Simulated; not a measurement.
# Neighbours in K₂LiAlF₆, shell by shell

K₂LiAlF₆ in the cubic space group Fm3̄m, with a = 7.835 Å. This is the relaxed structure, by PBEsol.

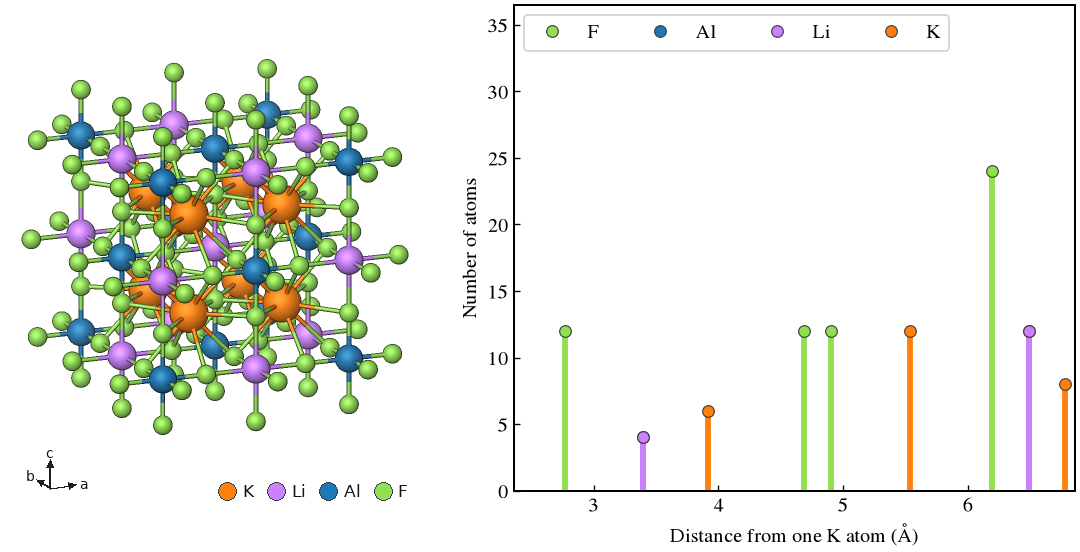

Counting outward from one K, the atoms come in shells: 12 F at 2.77 Å, 4 Al at 3.39 Å, 4 Li at 3.39 Å and 6 K at 3.92 Å. These are the distances at which a pair distribution function of the crystal peaks. The nearest other K atoms lie 3.92 Å away, 1.41 times as far as the first shell.

| distance (Å) | element | atoms |
| --- | --- | --- |
| 2.773 | F | 12 |
| 3.393 | Al | 4 |
| 3.393 | Li | 4 |
| 3.918 | K | 6 |
| 4.690 | F | 12 |
| 4.907 | F | 12 |
| 5.540 | K | 12 |
| 6.196 | F | 24 |
| 6.497 | Al | 12 |
| 6.497 | Li | 12 |
| 6.785 | K | 8 |

The run says nothing on whether this crystal structure is the stable one.

Run time: 5.8 s on 8 threads of AMD EPYC 7B13 (Zen 3), shared host (cell relaxation, PBEsol, K2LiAlF6, 10 atoms, k-mesh 6×6×6, cutoff 420 eV).
